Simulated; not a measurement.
# The series with 5 electrons, Hf⁶⁷⁺ to Bh¹⁰²⁺

What does a rising nuclear charge do to the levels of a fixed set of electrons? The series is run ion by ion, each ion in its NIST ground configuration.

The numbers are computed with a radial shooting solver on a logarithmic mesh, Libxc functionals (Dirac Kohn-Sham, PBE, spin-unpolarised, spherical densities, finite nucleus; open shells fill j = l - 1/2 first), except any that are marked as measured or tabulated.

**1. The system**

```
electrons     : 5
ions          : Hf⁶⁷⁺, Ir⁷²⁺, Pb⁷⁷⁺, Fr⁸²⁺, U⁸⁷⁺, Bk⁹²⁺, No⁹⁷⁺, Bh¹⁰²⁺
configuration : NIST ground configuration of each
```

In the logs a row gives level, spin channel, occupation and eigenvalue; Etot, Ekin, Encl (electron-nucleus), Eh (Hartree) and Exc are energies, all in hartree; err is the last residual, it the number of iterations.

**2. Hf⁶⁷⁺, [He] 2s2 2p1**

Input:

```text
Z 72
configuration [He] 2s2 2p1 3s0 3p0 3d0
relativity Dirac
functional pbe,pbe
spin unpolarised
j_filling energy
nucleus finite rms 5.347 fm
c 137.035999084
```

What it wrote:

```text
1s1/2   1   2.0000       -2678.82110337
2s1/2   1   2.0000        -652.95101003
2p1/2   1   1.0000        -644.00625391
2p3/2   1   0.0000        -595.27848294
3s1/2   1   0.0000        -278.85914515
3p1/2   1   0.0000        -275.99290595
3p3/2   1   0.0000        -261.84478672
3d3/2   1   0.0000        -259.32222419
3d5/2   1   0.0000        -255.52248925
Etot -7551.02840492921
Ekin 8934.826646137695
Encl -16673.549025475284
Eh 264.72817830840177
Exc -77.03420390002366
err 1.1383196130036686e-08
it 12
```

Highest occupied level: 2p1/2 at -17524.3 eV.

Radial moments (bohr):

```
level  occupation  energy (eV)      <r>  outermost maximum (interpolated)  90 % within  nodes
2s1/2           2     -17767.7  0.07664                            0.0666        0.119      1
2p1/2           1     -17524.3  0.06301                            0.0493        0.104      0
2p3/2           0     -16198.4  0.07007                            0.0555        0.113      0
3s1/2           0      -7588.1   0.1795                             0.173        0.261      2
3p1/2           0      -7510.1   0.1666                             0.159        0.248      1
3p3/2           0      -7125.2   0.1767                             0.170        0.262      1
3d3/2           0      -7056.5   0.1487                             0.127        0.226      0
3d5/2           0      -6953.1   0.1521                             0.130        0.230      0
```

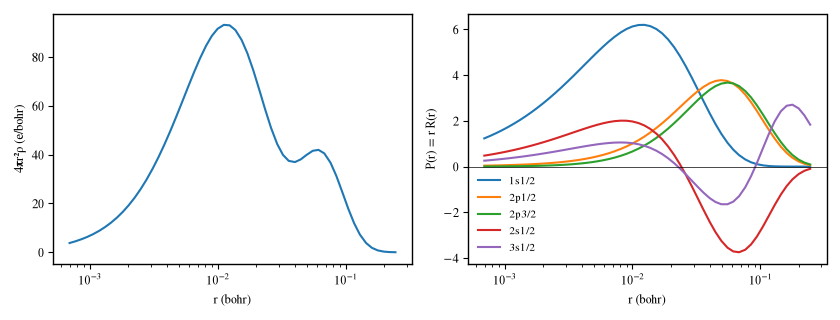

Radial density (left) and radial functions of outer levels (right).

**3. Ir⁷²⁺, [He] 2s2 2p1**

Input:

```text
Z 77
configuration [He] 2s2 2p1 3s0 3p0 3d0
relativity Dirac
functional pbe,pbe
spin unpolarised
j_filling energy
nucleus finite rms 5.4032 fm
c 137.035999084
```

What it wrote:

```text
1s1/2   1   2.0000       -3110.88320972
2s1/2   1   2.0000        -762.91192182
2p1/2   1   1.0000        -752.97750262
2p3/2   1   0.0000        -686.82518734
3s1/2   1   0.0000        -325.17712357
3p1/2   1   0.0000        -322.00748287
3p3/2   1   0.0000        -302.75394067
3d3/2   1   0.0000        -300.03165474
3d5/2   1   0.0000        -294.96668349
Etot -8767.101076012812
Ekin 10678.49782537682
Encl -19650.89751376496
Eh 289.8025129262626
Exc -84.50390055093249
err 1.1360294201549893e-08
it 12
```

The top filled level is 2p1/2, -20490 eV.

**4. Pb⁷⁷⁺, [He] 2s2 2p1**

Input:

```text
Z 82
configuration [He] 2s2 2p1 3s0 3p0 3d0
relativity Dirac
functional pbe,pbe
spin unpolarised
j_filling energy
nucleus finite rms 5.5012 fm
c 137.035999084
```

What it wrote:

```text
1s1/2   1   2.0000       -3585.97719408
2s1/2   1   2.0000        -884.80167632
2p1/2   1   1.0000        -873.81022157
2p3/2   1   0.0000        -785.27806627
3s1/2   1   0.0000        -376.17014907
3p1/2   1   0.0000        -372.68068533
3p3/2   1   0.0000        -346.85801403
3d3/2   1   0.0000        -343.93485107
3d5/2   1   0.0000        -337.30364973
Etot -10106.623370443227
Ekin 12716.56703647558
Encl -23047.304724016238
Eh 316.69838012410503
Exc -92.58406302667528
err 1.1374738887816563e-08
it 12
```

2p1/2 is the highest filled level (-23778 eV).

**5. Fr⁸²⁺, [He] 2s2 2p1**

Input:

```text
Z 87
configuration [He] 2s2 2p1 3s0 3p0 3d0
relativity Dirac
functional pbe,pbe
spin unpolarised
j_filling energy
nucleus finite rms 5.6951 fm
c 137.035999084
```

What it wrote:

```text
1s1/2   1   2.0000       -4108.03277474
2s1/2   1   2.0000       -1019.92058587
2p1/2   1   1.0000       -1007.83574763
2p3/2   1   0.0000        -890.73893972
3s1/2   1   0.0000        -432.25729942
3p1/2   1   0.0000        -428.44169659
3p3/2   1   0.0000        -394.22206512
3d3/2   1   0.0000        -391.09763754
3d5/2   1   0.0000        -382.55104302
Etot -11581.722063026693
Ekin 15112.89933775926
Encl -26938.998764578777
Eh 345.78430498772343
Exc -101.40694119489811
err 1.0309597895888477e-08
it 12
```

The top filled level is 2p1/2, -27425 eV.

**6. U⁸⁷⁺, [He] 2s2 2p1**

Input:

```text
Z 92
configuration [He] 2s2 2p1 3s0 3p0 3d0
relativity Dirac
functional pbe,pbe
spin unpolarised
j_filling energy
nucleus finite rms 5.8571 fm
c 137.035999084
```

What it wrote:

```text
1s1/2   1   2.0000       -4682.02670120
2s1/2   1   2.0000       -1169.90860633
2p1/2   1   1.0000       -1156.73262362
2p3/2   1   0.0000       -1003.31738459
3s1/2   1   0.0000        -493.96003390
3p1/2   1   0.0000        -489.82462618
3p3/2   1   0.0000        -444.91679231
3d3/2   1   0.0000        -441.59189389
3d5/2   1   0.0000        -430.72763348
Etot -13207.74871909658
Ekin 17954.76637241395
Encl -31428.909350624068
Eh 377.5441827974407
Exc -111.14992368390304
err 8.962365089967803e-09
it 12
```

The top filled level is 2p1/2, -31476 eV.

**7. Bk⁹²⁺, [He] 2s2 2p1**

Input:

```text
Z 97
configuration [He] 2s2 2p1 3s0 3p0 3d0
relativity Dirac
functional pbe,pbe
spin unpolarised
j_filling energy
nucleus finite rms 5.8153 fm
c 137.035999084
```

What it wrote:

```text
1s1/2   1   2.0000       -5314.55048111
2s1/2   1   2.0000       -1336.90826999
2p1/2   1   1.0000       -1322.66266909
2p3/2   1   0.0000       -1123.12981649
3s1/2   1   0.0000        -561.94903757
3p1/2   1   0.0000        -557.50772455
3p3/2   1   0.0000        -499.01845115
3d3/2   1   0.0000        -495.49569744
3d5/2   1   0.0000        -481.85307481
Etot -15004.935838775544
Ekin 21368.34168283639
Encl -36663.85650717573
Eh 412.64284220247373
Exc -122.06385663867457
err 9.210693957345355e-09
it 12
```

The top filled level is 2p1/2, -35991 eV.

**8. No⁹⁷⁺, [He] 2s2 2p1**

Input:

```text
Z 102
configuration [He] 2s2 2p1 3s0 3p0 3d0
relativity Dirac
functional pbe,pbe
spin unpolarised
j_filling energy
nucleus finite rms 5.8989 fm
c 137.035999084
```

What it wrote:

```text
1s1/2   1   2.0000       -6012.68916143
2s1/2   1   2.0000       -1523.42746180
2p1/2   1   1.0000       -1508.43924658
2p3/2   1   0.0000       -1250.30521532
3s1/2   1   0.0000        -637.00184540
3p1/2   1   0.0000        -632.35797505
3p3/2   1   0.0000        -556.61084145
3d3/2   1   0.0000        -552.89504880
3d5/2   1   0.0000        -535.94903133
Etot -16995.99467207343
Ekin 25503.158048547055
Encl -42816.578804230565
Eh 451.86524641388905
Exc -134.43916280381023
err 8.679467081423196e-09
it 12
```

The top filled level is 2p1/2, -41047 eV.

**9. Bh¹⁰²⁺, [He] 2s2 2p1**

Input:

```text
Z 107
configuration [He] 2s2 2p1 3s0 3p0 3d0
relativity Dirac
functional pbe,pbe
spin unpolarised
j_filling energy
nucleus finite rms 5.9733 fm
c 137.035999084
```

What it wrote:

```text
1s1/2   1   2.0000       -6786.47966634
2s1/2   1   2.0000       -1732.89276302
2p1/2   1   1.0000       -1717.86003722
2p3/2   1   0.0000       -1384.97770933
3s1/2   1   0.0000        -720.16082048
3p1/2   1   0.0000        -715.52425361
3p3/2   1   0.0000        -617.78322542
3d3/2   1   0.0000        -613.88262969
3d5/2   1   0.0000        -593.03761076
Etot -19212.69399564762
Ekin 30588.028906983935
Encl -50148.37152540285
Eh 496.36533340330413
Exc -148.71671063200935
err 8.668027251874507e-09
it 12
```

Highest occupied level: 2p1/2 at -46745 eV.

**10. Summary of results**

```
   ion  E (hartree)  ε(3s1/2, empty) (eV)  ε(3p1/2, empty) (eV)  ε(3p3/2, empty) (eV)  ε(3d3/2, empty) (eV)  ε(3d5/2, empty) (eV)  <r>(3d5/2) (bohr)
 Hf⁶⁷⁺   -7551.0284               -7588.1               -7510.1               -7125.2               -7056.5               -6953.1             0.1521
 Ir⁷²⁺   -8767.1011               -8848.5               -8762.3               -8238.4               -8164.3               -8026.5             0.1415
 Pb⁷⁷⁺  -10106.6234              -10236.1              -10141.2               -9438.5               -9358.9               -9178.5             0.1322
 Fr⁸²⁺  -11581.7221              -11762.3              -11658.5              -10727.3              -10642.3              -10409.7             0.1240
  U⁸⁷⁺  -13207.7487              -13441.3              -13328.8              -12106.8              -12016.3              -11720.7             0.1168
 Bk⁹²⁺  -15004.9358              -15291.4              -15170.6              -13579.0              -13483.1              -13111.9             0.1103
 No⁹⁷⁺  -16995.9947              -17333.7              -17207.3              -15146.2              -15045.0              -14583.9             0.1044
Bh¹⁰²⁺  -19212.6940              -19596.6              -19470.4              -16810.7              -16704.6              -16137.4            0.09912
```

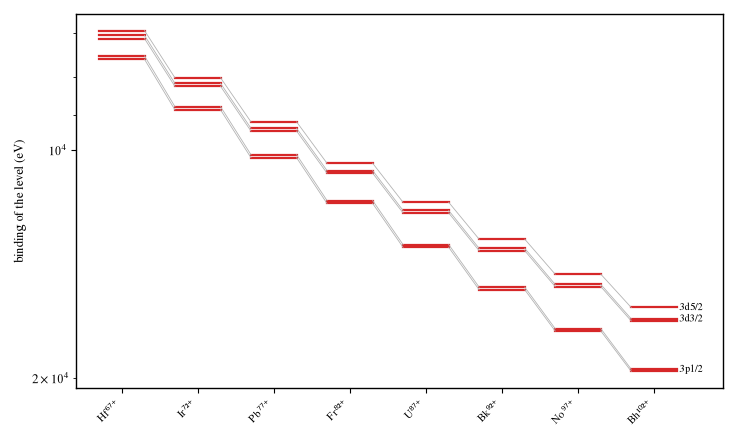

The outer levels along the series, on a logarithmic scale; empty levels red.

What this shows: From Hf⁶⁷⁺ to Bh¹⁰²⁺ the 3d5/2 level deepens by a factor 2.32 and shrinks by a factor 1.53. The order of these tabulated levels, which need not hold every outer shell, does not change along the series.

Time and hardware: 8 timed runs behind this needed 0.04 s of wall time each, on one thread (processor not recorded).
